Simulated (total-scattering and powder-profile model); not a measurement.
# How small crystallites broaden the lines of MgSe

MgSe, cubic, space group Fm3̄m (No. 225), with a = 5.451 Å. The lines were simulated for Cu Kα₁ and Kα₂ radiation with everything equal but the crystallites: large ones, ones of 50 nm and 8 nm, and ones with a microstrain of 0.4 %. The left panel shows the shape that the simulation gives one line, without its neighbours; the right one shows the widths of all lines. All widths are those of the Kα₁ line alone; the Kα₂ line beside it widens the peak that is measured.

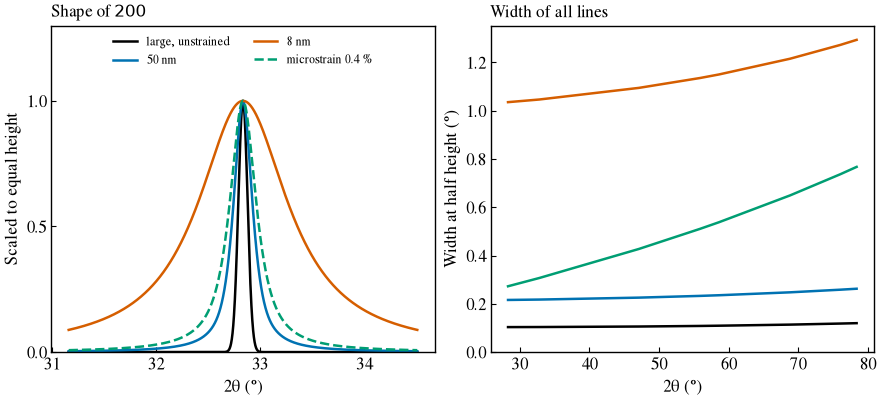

(200) at 32.8° is 0.104° wide for large, unstrained crystallites, which is the instrument's share, and 1.046° for crystallites of 8 nm. Scherrer's formula D = 0.9λ/(β cos θ), with the difference of 0.943° as β, gives 8.8 nm against the 8 nm put in; the two widths don't simply add, since the instrument's part is Gaussian and that of the size Lorentzian. Microstrain, a spread of the lattice constants, broadens lines by 4ε tan θ and so acts most at high angles (0.273° to 0.767° wide over this range at 0.4 %), while the size broadens them by 1/cos θ, nearly evenly at low angles. That difference tells the two apart.
